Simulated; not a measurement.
# The band structure of Li₂NH

Li₂NH in the trigonal space group R3m; a = 3.498 Å and c = 8.757 Å. The plot shows bands taken from a PBEsol calculation by the program (a plane-wave cutoff of 1143 eV and 9 × 9 × 9 k-points). Dots are the computed points. Zero is the top of the valence band.

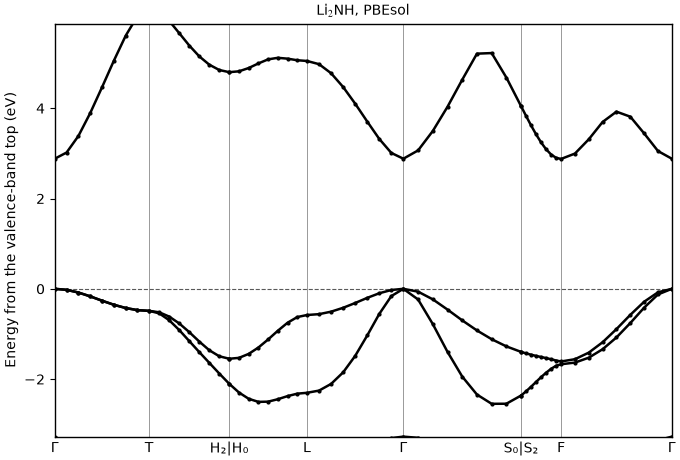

## Exercises

1. Where on the path is the highest filled state?
2. Where does the lowest empty state lie?
3. Is the gap on this path direct, and how large is it?

## Answers

1. At Γ.
2. At F. Another minimum, at Γ, lies only 5 meV higher.
3. It is indirect, but only by 5 meV: 2.88 eV.

Gaps from PBEsol tend to fall short of measured ones, often by a third or more. The structure is taken as given: this run doesn't tell whether it is the form that the compound takes at room conditions.

Run times and hardware (PBEsol+D3(BJ), Li2HN, 4 atoms, k-mesh 9×9×9, cutoff 1142.9 eV), all on 2 threads of Arm Neoverse V2, shared host:

| run | dense mesh | wall time |
| --- | --- | --- |
| SCF | – | 6.1 s |
| SCF, dense-mesh levels and bands, from a saved state | 18×18×18 | 37 s |
